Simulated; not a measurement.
# Formation energy of Ni_Mg in MgH₂

Ni on a Mg site (Ni_Mg) in MgH₂ (P4₂/mnm), in a supercell of 72 atoms. The total energies were computed with PBEsol. Formation energies are given with chemical potentials of the pure elements. For Mg that is the Mg-rich limit. Other conditions shift all charge states alike, by an amount that depends on the compounds of Ni too. Each straight piece belongs to one charge state, whose charge is the slope; dots mark the transition levels.

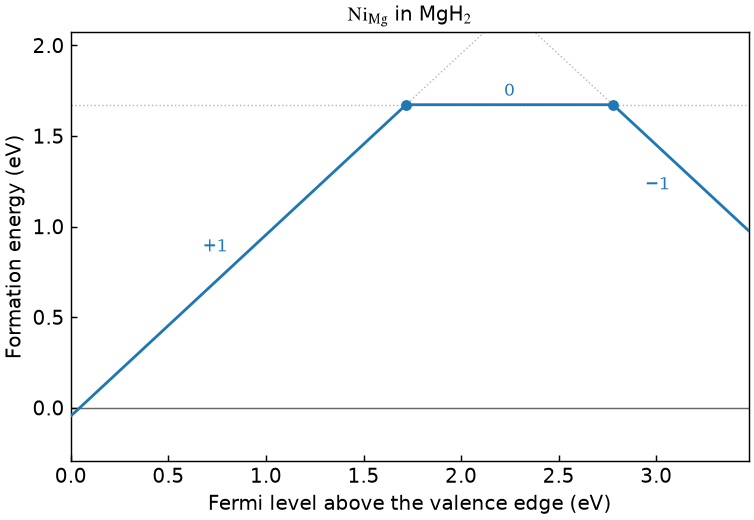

As the Fermi level rises through the gap, the lowest state goes +1 → 0 → −1. The transition levels are ε(+1/0) = 1.72 eV and ε(0/−1) = 2.78 eV, counted from the valence edge. The formation energy is negative below about 0.0 eV; the crystal would take up the defect until the Fermi level leaves that range.

Charge states from +1 to −1 were run. Charged states carry corrections for the periodic images and the potential's zero, of up to 0.24 eV. PBEsol gives a gap of 3.47 eV, probably less than the measured one, and it can misplace deep levels by an eV or more. Ni is taken from the pure element. If one of its compounds is more stable under these conditions, the defect costs more, by the same amount in every charge state.

Wall times in the study that this comes from, which may hold more runs than are used here, all on 4 threads of Arm Neoverse N1, shared host:

| run | level | formula | atoms | charge | k-mesh | cutoff | runs | wall time |
| --- | --- | --- | --- | --- | --- | --- | --- | --- |
| SCF | PBEsol | MgH2 | 6 | 0 | 6×6×9 | 420 eV | 1 | 1.2 s |
| SCF | PBEsol | MgH2 | 72 | 0 | 1×1×1 | 420 eV | 1 | 4.7 s |
| relaxation of atoms | PBEsol, spin-polarised | Mg23NiH48 | 72 | -1 | 1×1×1 | 420 eV | 1 | 2.8 min |
| relaxation of atoms | PBEsol | Mg23NiH48 | 72 | 0 | 1×1×1 | 420 eV | 1 | 3.2 min |
| relaxation of atoms | PBEsol, spin-polarised | Mg23NiH48 | 72 | 0 | 1×1×1 | 420 eV | 1 | 2.5 min |
| relaxation of atoms | PBEsol, spin-polarised | Mg23NiH48 | 72 | +1 | 1×1×1 | 420 eV | 2 | 3.8 to 4.7 min each |
| relaxation of atoms | PBEsol | MgH2 | 18 | 0 | 2×2×1 | 420 eV | 1 | 2 s |
| SCF and bands | PBEsol | MgH2 | 6 | 0 | 6×6×9 | 420 eV | 2 | 4.9 to 5 s each |
| SCF and fields at the nuclei, from a saved state | PBEsol, spin-polarised | Mg23NiH48 | 72 | -1 | 2×2×2 | 420 eV | 1 | 3.1 min |
| SCF, from a saved state | PBEsol | Mg23NiH48 | 72 | 0 | 2×2×2 | 420 eV | 4 | 85 s to 1.7 min each |
| SCF and fields at the nuclei, from a saved state | PBEsol, spin-polarised | Mg23NiH48 | 72 | 0 | 2×2×2 | 420 eV | 1 | 3 min |
| SCF and fields at the nuclei, from a saved state | PBEsol, spin-polarised | Mg23NiH48 | 72 | +1 | 2×2×2 | 420 eV | 2 | 3 to 5.1 min each |
| SCF | PBEsol | MgH2 | 18 | 0 | 4×4×2 | 420 eV | 1 | 1.3 s |
| place-levels (post-processing) | PBEsol | Mg23NiH48 | 72 | 0 | – | – | 1 | 0.91 s |

Each time is that of one step. Some steps read the files of earlier runs, which need not all be listed here.
